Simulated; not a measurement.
**Geometry relaxation, with input and output: LuHf5Si6O24 (part 1 of 4)**

LuHf5Si6O24 (defect cell, 36 atoms in the cell), computed with DFT PBE, scalar-relativistic, plane waves, PAW, spin-polarised.

The structure derives from a Materials Project entry. It belongs to a series of runs on one base structure; here: Lu_Hf, charge +0, atoms relaxed at the host's cell.

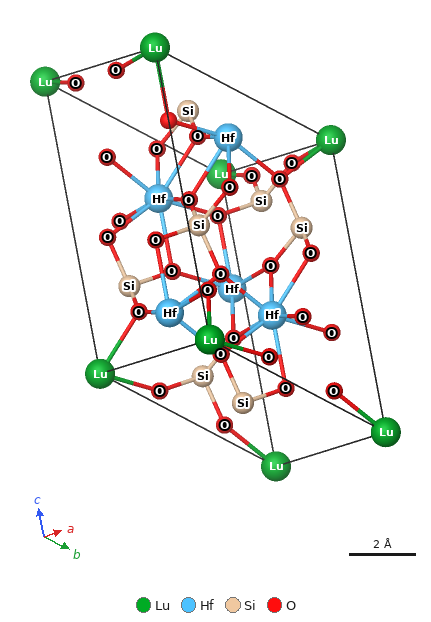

**Figure 1.** The starting structure (ball-and-stick view of the cell of the calculation, seen at an oblique angle).

## Input
```yaml
crystal:
  lattice:
    - [6.6449050361, 0.0, 0.0]
    - [0.0, -6.6449050361, 0.0]
    - [-3.322452518, 3.322452518, -9.0224219457]
  atoms:
    - { symbol: Lu, position: [0.0, 1.0, 0.0], spin: 0.111 }
    - { symbol: Hf, position: [0.3333333333, 0.3333333333, 0.6666666667] }
    - { symbol: Hf, position: [0.6666666667, 0.6666666667, 0.3333333333] }
    - { symbol: Hf, position: [0.25, 0.75, 0.5] }
    - { symbol: Hf, position: [0.5833333333, 0.0833333333, 0.1666666667] }
    - { symbol: Hf, position: [0.9166666667, 0.4166666667, 0.8333333333] }
    - { symbol: Si, position: [0.75, 0.25, 0.5] }
    - { symbol: Si, position: [0.0833333333, 0.5833333333, 0.1666666667] }
    - { symbol: Si, position: [0.4166666667, 0.9166666667, 0.8333333333] }
    - { symbol: Si, position: [0.1666666667, 0.1666666667, 0.3333333333] }
    - { symbol: Si, position: [0.5, 0.5, 1.0] }
    - { symbol: Si, position: [0.8333333333, 0.8333333333, 0.6666666667] }
    - { symbol: O, position: [0.8936870352, 0.0778960995, 0.7873740704], spin: 0.111 }
    - { symbol: O, position: [0.2270203685, 0.4112294328, 0.4540407371] }
    - { symbol: O, position: [0.5603537019, 0.7445627661, 0.1207074037] }
    - { symbol: O, position: [0.9945627661, 0.3103537019, 0.6207074037] }
    - { symbol: O, position: [0.3278960995, 0.6436870352, 0.2873740704] }
    - { symbol: O, position: [0.6612294328, 0.9770203685, 0.9540407371], spin: 0.111 }
    - { symbol: O, position: [0.6261446376, 0.3103537019, 0.6207074037] }
    - { symbol: O, position: [0.9594779709, 0.6436870352, 0.2873740704] }
    - { symbol: O, position: [0.2928113043, 0.9770203685, 0.9540407371], spin: 0.111 }
    - { symbol: O, position: [0.2270203685, 0.0428113043, 0.4540407371] }
    - { symbol: O, position: [0.5603537019, 0.3761446376, 0.1207074037] }
    - { symbol: O, position: [0.8936870352, 0.7094779709, 0.7873740704], spin: 0.111 }
    - { symbol: O, position: [0.5887705672, 0.7729796315, 0.5459592629] }
    - { symbol: O, position: [0.9221039005, 0.1063129648, 0.2126259296], spin: 0.111 }
    - { symbol: O, position: [0.2554372339, 0.4396462981, 0.8792925963] }
    - { symbol: O, position: [0.6896462981, 0.0054372339, 0.3792925963] }
    - { symbol: O, position: [0.0229796315, 0.3387705672, 0.0459592629], spin: 0.111 }
    - { symbol: O, position: [0.3563129648, 0.6721039005, 0.7126259296] }
    - { symbol: O, position: [0.6896462981, 0.3738553624, 0.3792925963] }
    - { symbol: O, position: [0.0229796315, 0.7071886957, 0.0459592629], spin: 0.111 }
    - { symbol: O, position: [0.3563129648, 0.0405220291, 0.7126259296] }
    - { symbol: O, position: [0.2905220291, 0.1063129648, 0.2126259296], spin: 0.111 }
    - { symbol: O, position: [0.6238553624, 0.4396462981, 0.8792925963] }
    - { symbol: O, position: [0.9571886957, 0.7729796315, 0.5459592629] }
  host:
    lattice:
      - [-3.322452518, 3.322452518, 3.0074739819]
      - [3.322452518, -3.322452518, 3.0074739819]
      - [3.322452518, 3.322452518, -3.0074739819]
    atoms:
      - { symbol: Hf, position: [0.0, 0.0, 0.0] }
      - { symbol: Hf, position: [0.75, 0.25, 0.5] }
      - { symbol: Si, position: [0.25, 0.75, 0.5] }
      - { symbol: Si, position: [0.5, 0.5, 0.0] }
      - { symbol: O, position: [0.1347298301, 0.3189388944, 0.8157909357] }
      - { symbol: O, position: [0.0689388944, 0.7531479587, 0.6842090643] }
      - { symbol: O, position: [0.0689388944, 0.3847298301, 0.3157909357] }
      - { symbol: O, position: [0.5031479587, 0.3189388944, 0.1842090643] }
      - { symbol: O, position: [0.6810611056, 0.4968520413, 0.8157909357] }
      - { symbol: O, position: [0.6152701699, 0.9310611056, 0.6842090643] }
      - { symbol: O, position: [0.2468520413, 0.9310611056, 0.3157909357] }
      - { symbol: O, position: [0.6810611056, 0.8652701699, 0.1842090643] }
basis:
  ecutwfc: 420
  xc_grid: 2
kpoints:
  mp_grid: { grid: [2, 2, 2], shift: [0.0, 0.0, 0.0] }
hamiltonian:
  xc: pbe
scf:
  occupations: { method: gaussian, width: 0.02 }
  lower_state_search: "off"
output:
  forces: true
  stress: false
  eigenvalues: true
  populations: true
  charged_corrections:
    defect_position: [0.0, 1.0, 0.0]
    epsilon: [[12.6894, 0.0, 0.0], [0.0, 12.6894, 0.0], [0.0, 0.0, 12.4844]]
magnetization:
  spin_polarized: true
relax:
  adjacent_minimum: "off"
  f_tol: 0.03
  max_steps: 40
```

Run on 8 threads of Arm Neoverse V2, 24 GiB of memory available, shared host.

Command:
```bash
dft run input.yaml --threads 8 --pin off --max-ram 16384MiB --backend cpu --events-out ev --progress --plain --runs-dir out
```

## The program's output
```
Lu: projections on atomic orbitals take those of the free atom [Kr 4d10] 4f14 5s2 5p6 5d1 6s2, of charge +0.00 (hamiltonian.pseudopotentials.projection_atoms); the dataset's partial waves leave at most 5.1e-5 of an orbital's norm unspanned inside its sphere
Engine: dft, aarch64-unknown-linux-gnu
Pseudopotentials: kind: paw
Pseudopotential: Lu, paw, valence charge 25, recommended cutoff 420 eV (normal), Lu.paw
Pseudopotential: Hf, paw, valence charge 26, recommended cutoff 420 eV (normal), Hf.paw
Pseudopotential: Si, paw, valence charge 4, recommended cutoff 420 eV (normal), Si.paw
Pseudopotential: O, paw, valence charge 6, recommended cutoff 420 eV (normal), O.paw
Functional definition: PBE
  parameter kappa = 0.804
  parameter beta = 0.06672455060314922
  exchange = pbe_x(kappa = kappa, mu = beta*pi^2/3)
  correlation = pbe_c(beta = beta)
Crystal: 36 atoms, lattice volume = 398.383 Å³
Basis set: ecut = 420 eV, 7671 PW (Γ), exchange–correlation on 90×90×144 points (8 copies of the dense FFT grid, shifted against one another)
Bands: 198, of which v1, the nominal top of the filled ones, is band 162 counted from 1 (161 counted from 0)
Symmetry: 8 space group operations
Space group: I-4m2 (ITA 119), of the structure as read, at distance tolerance 7.4e-5 Å
Magnetic group: BNS 119.315 (UNI 975), of the structure as read, at distance tolerance 7.4e-5 Å
k-points: 4 of 8
Non-local potential: Lu, projectors of the file, l = 0: 3, l = 1: 2, l = 2: 2, l = 3: 3
Non-local potential: Hf, projectors of the file, l = 0: 3, l = 1: 2, l = 2: 2, l = 3: 3
Non-local potential: Si, projectors of the file, l = 0: 2, l = 1: 2, l = 2: 2
Non-local potential: O, projectors of the file, l = 0: 2, l = 1: 2, l = 2: 1
PAW form: soft (Blöchl's): semilocal exchange-correlation on the pseudo side does not see the compensation charge
PAW one-centre angular grid: Lu, 590 points (default); XC on 64 Gauss nodes
PAW one-centre angular grid: Hf, 590 points (default); XC on 64 Gauss nodes
PAW one-centre angular grid: Si, 110 points (default); XC on 64 Gauss nodes
PAW one-centre angular grid: O, 110 points (default); XC on 64 Gauss nodes
Initial density: superposition of atomic densities (chi_scale 0.1, normalization cell, long waves kept (reshape's long-wave potential 0.10 eV rms))
Starting moments: Σ|m| = 0.999 μB on 9 of 36 sites
Initial wavefunctions: pseudopotential atomic-orbital guess
Functional: x = pbe(κ = 0.804, μ = 0.2195149727645171), c = pbe(β = 0.06672455060314922)
SCF iter   1: F=—  HF=-110848.072672 eV  |F-HF|=—  |Δ(HF+E_count)|=         —  Δρ=5.37e-2 (↑5.17e-2 ↓5.37e-2)  dr2=7.87e1  dr2_m=5.67e-2  M=0.250 μB ∫|m|=0.389 μB  β_m=0.30  ethr=3.10e-3  ⟨swp⟩=5.6  Hψ=6023  notcnv=0  defer=92
preconditioner: auto → Resta (q_TF=auto, 2.635 Å⁻¹)  ε∞=5.0  [insulator: Δε(μ)=0.083 eV  Ē_g=15.576 eV  σ=0.020 eV  W_gap=0.50  n_scr=118 (ndim 8)  ℏωp=31.2 eV  f_vac=0.000  D(μ)=14.10/eV (n_scr^D=110)  ε∞_Penn≈5.0]
spin=Collinear: Resta preconditioning applied to the charge; magnetization (m = ρ↑ − ρ↓) channel mixes plain (no charge-response kernel on spin).
SCF iter   2: F=—  HF=-110833.528902 eV  |F-HF|=—  |Δ(HF+E_count)|=    1.45e1  Δρ=3.53e-2 (↑3.39e-2 ↓3.53e-2)  dr2=3.20e1  dr2_m=2.89e-2  M=0.250 μB ∫|m|=0.355 μB  β_m=0.30  ethr=3.10e-3  ⟨swp⟩=3.0  Hψ=3176  notcnv=0  defer=246
SCF iter   3: F=—  HF=-110823.372639 eV  |F-HF|=—  |Δ(HF+E_count)|=    1.02e1  Δρ=1.14e-2 (↑1.14e-2 ↓1.14e-2)  dr2=2.03e0  dr2_m=7.15e-3  M=0.670 μB ∫|m|=0.719 μB  β_m=0.30  ethr=3.10e-3  ⟨swp⟩=3.2  Hψ=3212  notcnv=0  defer=245
SCF iter   4: F=—  HF=-110822.942518 eV  |F-HF|=—  |Δ(HF+E_count)|=   4.30e-1  Δρ=7.40e-3 (↑6.90e-3 ↓7.40e-3)  dr2=5.05e-1  dr2_m=1.09e-2  M=0.903 μB ∫|m|=0.942 μB  β_m=1.00  ethr=6.27e-4  ⟨swp⟩=3.6  Hψ=3223  notcnv=0  defer=240
SCF iter   5: F=—  HF=-110823.388169 eV  |F-HF|=—  |Δ(HF+E_count)|=   4.46e-1  Δρ=1.32e-2 (↑3.35e-3 ↓1.32e-2)  dr2=9.86e-1  dr2_m=1.16e-1  M=0.968 μB ∫|m|=1.044 μB  β_m=0.30  ethr=1.56e-4  ⟨swp⟩=2.9  Hψ=3074  notcnv=0  defer=240
SCF iter   6: F=—  HF=-110823.352970 eV  |F-HF|=—  |Δ(HF+E_count)|=   3.52e-2  Δρ=5.80e-3 (↑3.57e-3 ↓5.80e-3)  dr2=3.33e-1  dr2_m=8.70e-3  M=1.000 μB ∫|m|=1.070 μB  β_m=1.00  ethr=1.56e-4  ⟨swp⟩=1.9  Hψ=1869  notcnv=0  defer=240
SCF iter   7: F=—  HF=-110823.347024 eV  |F-HF|=—  |Δ(HF+E_count)|=   5.95e-3  Δρ=1.41e-2 (↑3.91e-3 ↓1.41e-2)  dr2=1.27e0  dr2_m=9.93e-2  M=1.000 μB ∫|m|=1.091 μB  β_m=0.30  ethr=1.03e-4  ⟨swp⟩=3.8  Hψ=2678  notcnv=0  defer=240
SCF iter   8: F=—  HF=-110823.261359 eV  |F-HF|=—  |Δ(HF+E_count)|=   8.57e-2  Δρ=3.78e-3 (↑3.13e-3 ↓3.78e-3)  dr2=1.18e-2  dr2_m=4.17e-2  M=0.979 μB ∫|m|=1.057 μB  β_m=0.30  ethr=1.03e-4  ⟨swp⟩=2.1  Hψ=3126  notcnv=0  defer=240
SCF iter   9: F=—  HF=-110823.269819 eV  |F-HF|=—  |Δ(HF+E_count)|=   8.46e-3  Δρ=4.28e-3 (↑1.97e-3 ↓4.28e-3)  dr2=2.53e-2  dr2_m=3.46e-2  M=0.970 μB ∫|m|=1.053 μB  β_m=0.30  ethr=3.66e-6  ⟨swp⟩=2.9  Hψ=3542  notcnv=0  defer=240
SCF iter  10: F=—  HF=-110823.281307 eV  |F-HF|=—  |Δ(HF+E_count)|=   1.15e-2  Δρ=4.05e-3 (↑1.01e-3 ↓4.05e-3)  dr2=3.79e-2  dr2_m=2.25e-2  M=0.975 μB ∫|m|=1.062 μB  β_m=0.30  ethr=3.66e-6  ⟨swp⟩=2.1  Hψ=2564  notcnv=0  defer=240
SCF iter  11: F=—  HF=-110823.279960 eV  |F-HF|=—  |Δ(HF+E_count)|=   1.35e-3  Δρ=2.79e-3 (↑5.70e-4 ↓2.79e-3)  dr2=1.95e-2  dr2_m=9.97e-3  M=0.987 μB ∫|m|=1.078 μB  β_m=0.30  ethr=3.66e-6  ⟨swp⟩=2.0  Hψ=2766  notcnv=0  defer=240
SCF iter  12: F=—  HF=-110823.279252 eV  |F-HF|=—  |Δ(HF+E_count)|=   7.08e-4  Δρ=1.93e-3 (↑2.90e-4 ↓1.93e-3)  dr2=1.13e-2  dr2_m=4.32e-3  M=0.993 μB ∫|m|=1.087 μB  β_m=0.30  ethr=3.66e-6  ⟨swp⟩=1.8  Hψ=1532  notcnv=0  defer=240
Mixer restart at iter 12: flushing history
spin-set hold released at iteration 12 (site moments contracting): the magnetisation degrees of freedom join the quasi-Newton model from the next iteration; the mixer history was flushed
SCF iter  13: F=—  HF=-110823.277877 eV  |F-HF|=—  |Δ(HF+E_count)|=   1.38e-3  Δρ=3.91e-4 (↑3.91e-4 ↓3.40e-4)  dr2=1.28e-3  dr2_m=1.99e-4  M=0.999 μB ∫|m|=1.096 μB  β_m=0.28  ethr=3.51e-6  ⟨swp⟩=2.8  Hψ=2699  notcnv=0  defer=240
SCF iter  14: F=—  HF=-110823.277317 eV  |F-HF|=—  |Δ(HF+E_count)|=   5.60e-4  Δρ=7.22e-4 (↑2.14e-4 ↓7.22e-4)  dr2=1.27e-3  dr2_m=7.37e-4  M=0.998 μB ∫|m|=1.096 μB  β_m=0.36  ethr=3.97e-7  ⟨swp⟩=3.0  Hψ=3838  notcnv=0  defer=240
SCF iter  15: F=—  HF=-110823.277135 eV  |F-HF|=—  |Δ(HF+E_count)|=   1.82e-4  Δρ=2.04e-4 (↑1.12e-4 ↓2.04e-4)  dr2=9.30e-5  dr2_m=8.01e-5  M=0.999 μB ∫|m|=1.101 μB  β_m=0.43  ethr=3.93e-7  ⟨swp⟩=2.0  Hψ=2551  notcnv=0  defer=240
iter 16 did not close the SCF: its close was put off for a magnetic moment that had not settled (scf_convergence_deferred on its scf_iter line)
SCF iter  16: F=-110823.277135 eV  HF=-110823.277135 eV  |F-HF|=3.01e-8  |Δ(HF+E_count)|=   4.57e-7  Δρ=5.81e-5 (↑5.81e-5 ↓3.91e-5)  dr2=1.43e-5  dr2_m=4.32e-6  M=0.999 μB ∫|m|=1.103 μB  β_m=0.58  ethr=6.97e-9  ⟨swp⟩=14.5  Hψ=11991  notcnv=0
iter 17 did not close the SCF: its close was put off for a magnetic moment that had not settled (scf_convergence_deferred on its scf_iter line)
SCF iter  17: F=-110823.277135 eV  HF=-110823.277147 eV  |F-HF|=1.20e-5  |Δ(HF+E_count)|=   1.20e-5  Δρ=5.35e-5 (↑2.67e-5 ↓5.35e-5)  dr2=9.08e-6  dr2_m=4.60e-6  M=0.999 μB ∫|m|=1.105 μB  β_m=0.59  ethr=4.41e-9  ⟨swp⟩=5.4  Hψ=7568  notcnv=0
iter 18 did not close the SCF: its close was put off for a magnetic moment that had not settled (scf_convergence_deferred on its scf_iter line)
SCF iter  18: F=-110823.277139 eV  HF=-110823.277147 eV  |F-HF|=8.33e-6  |Δ(HF+E_count)|=   3.37e-7  Δρ=4.15e-5 (↑9.65e-6 ↓4.15e-5)  dr2=5.72e-6  dr2_m=2.08e-6  M=0.999 μB ∫|m|=1.105 μB  β_m=0.67  ethr=2.81e-9  ⟨swp⟩=4.0  Hψ=6260  notcnv=0
SCF iter  19: F=-110823.277146 eV  HF=-110823.277146 eV  |F-HF|=1.89e-8  |Δ(HF+E_count)|=   8.26e-7  Δρ=5.44e-6 (↑1.81e-6 ↓5.44e-6)  dr2=1.46e-7  dr2_m=3.23e-8  M=0.999 μB ∫|m|=1.106 μB  ethr=1.77e-9  ⟨swp⟩=4.1  Hψ=6126  notcnv=0
SCF 1 converged in 19 iterations: F = -110823.277146 eV  dr2 = 1.46e-7
  greatest PAW one-centre occupation: 0.999 electrons in one spin orbital (limit 2), on the Hf atom at site 1 (counted from 0), in its partial waves of l = 0
relax step   1: F+E_penalty+E_count = -110823.27714605 eV  Δ(F+E_penalty+E_count) = +0.000e0 eV  max|allowed force component| = 1.426e0 eV/Å  Δτ_max = 0.0000 Å  (19 SCF iters, dr2 threshold 2.25e-5 eV, accepted)
Initial density: handed on by an earlier stage of this run
Starting moments: Σ|m| = 0.999 μB on 9 of 36 sites; this step starts from the density that it was given
Initial wavefunctions: those handed on with the density
iter 1 solved again at ethr=6.83e-5 eV; its pass at ethr=3.10e-3 eV (dr2=2.20e-1 eV) is discarded
```

Timing: the PBE relaxation behind this (36 atoms in its input) took 55 s of wall time on 8 threads of Arm Neoverse V2. The machine was shared with other jobs. The program was a development build.
